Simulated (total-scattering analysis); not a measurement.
# G(r) of amorphous Al₇₈Mg₂₂

Amorphous Al₇₈Mg₂₂ at 300 K, in a periodic box of 400 atoms; classical molecular dynamics, MEAM Al-Si-Mg-Cu-Fe potential (Jelinek et al., Phys. Rev. B 85, 245102 (2012)). The density is 2.18 g/cm³. All curves are averages over 8.0 ps. How it was made: 400 atoms placed at random at 2.16 g/cm³, melted at 1260 K for 8 ps, cooled at 200 K/ps. So fast a quench leaves no time for crystals.

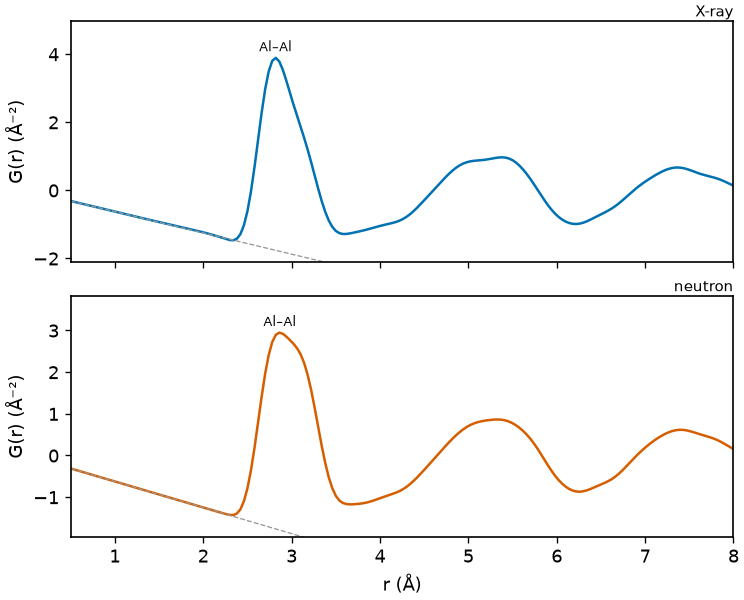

In the X-ray curve the peak at 2.82 Å comes mainly from Al–Al pairs. In the neutron curve the peak at 2.87 Å comes mainly from Al–Al pairs. X-rays bring out Al–Al (63 % of their weight at Q = 0, 49 % for neutrons), neutrons Mg–Al (42 % against 32 %). Each Al has 8.7 Al neighbours up to 3.46 Å, the first minimum of that pair's own function. The dashed line is −4πρ₀r, with 0.0497 atoms per Å³; G(r) runs along it at small r, where there are no pairs. The curves include the broadening of a measurement up to Q = 22 Å⁻¹ with a Lorch window.

Values given without a source come from calculations.

Cost of the run (LAMMPS, dynamics of 27345 steps in all, Mg87Al313, 400 atoms): 70 s of wall time on 1 thread of Arm Neoverse V2, shared host.
